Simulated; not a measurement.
# Electron bands of InSe, by element

A single layer of InSe with a hexagonal cell, 5.4 Å from its lowest to its highest nuclei, with a = 4.152 Å in the plane. Calculated with the RPBE functional and spin–orbit coupling (a plane-wave cutoff of 420 eV and 12 × 12 × 1 k-points). The size of the dots shows how much of each state lies on each element, as shares of the weight projected on atoms.

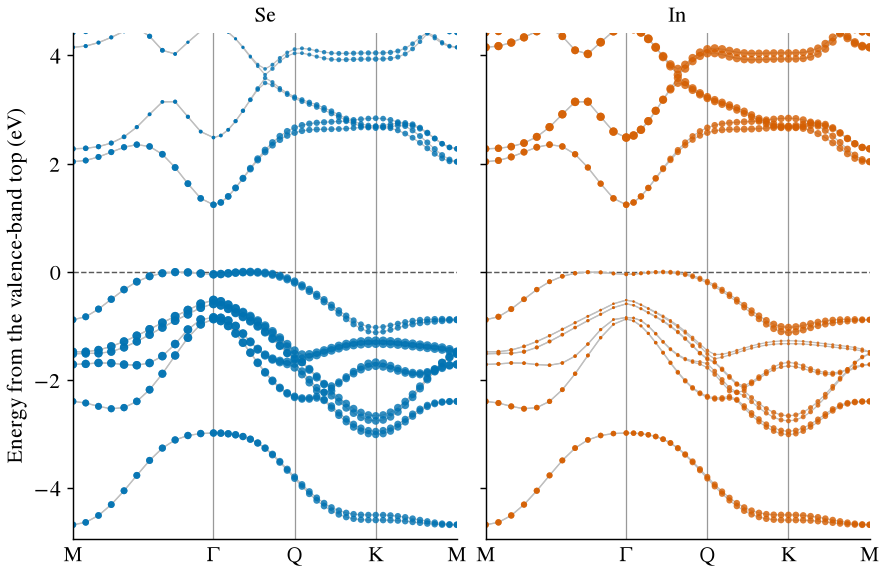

At the valence-band top, between Γ and Q (about 45 % of the way from Γ), 80 % of the weight lies on Se and 20 % on In. At the conduction-band bottom, at Γ, 51 % of the weight lies on In and 49 % on Se. Along this path the valence-band top lies between Γ and Q (about 45 % of the way from Γ) and the conduction-band bottom at Γ. That makes an indirect gap of 1.24 eV. Vertical transitions start at 1.29 eV, at Γ. Another maximum, between Γ and M (about 27 % of the way from Γ), lies only 7 meV lower. RPBE as a rule gives too small a gap, so the measured one is probably larger.

Cost of the run (SCF, fields at the nuclei and bands, RPBE, spin-orbit, InSe, 4 atoms, k-mesh 12×12×1, cutoff 420 eV): 2 min of wall time on 4 threads of Arm Neoverse V2, shared host.
